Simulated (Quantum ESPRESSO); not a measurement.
# The crystal structure of Sc₂FeS₄

Sc₂FeS₄ in the cubic space group Fd3̄m; a = 10.328 Å. The picture shows the structure after relaxing cell and atoms with PBEsol in Quantum ESPRESSO.

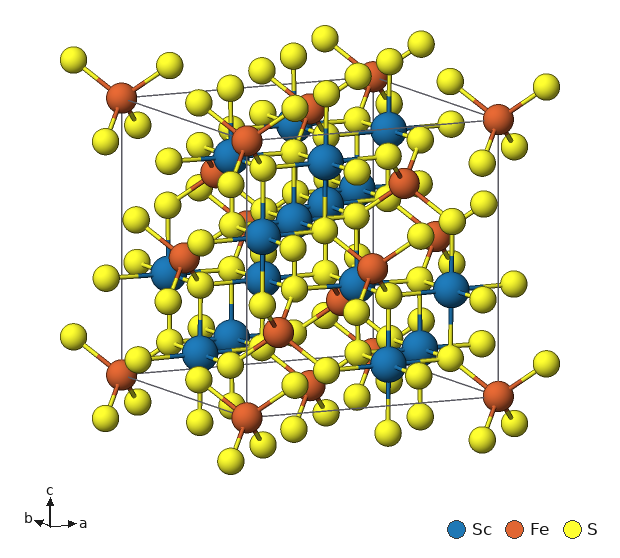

The frame is the conventional cell. Atoms beyond the cell are drawn where they complete the neighbours of those inside.

## Questions

1. How many S atoms surround each Sc, and how are they arranged?
2. By how many S atoms is Fe surrounded, and in which shape?
3. And seen from S: to which atoms is it bound?

## Answers

1. Six S, at the corners of an octahedron, 2.56 Å away.
2. Four S, at the corners of a regular tetrahedron, 2.28 Å away.
3. To one Fe and three Sc.

Measured cost: 12 min on 8 MPI ranks of Arm Neoverse V2, shared host (Quantum ESPRESSO's pw.x, cell relaxation, PBEsol, spin-polarised, Sc2FeS4, 14 atoms, k-mesh 4×4×4, cutoff 612.3 eV).

[This study's Quantum ESPRESSO runs used version 7.5.]
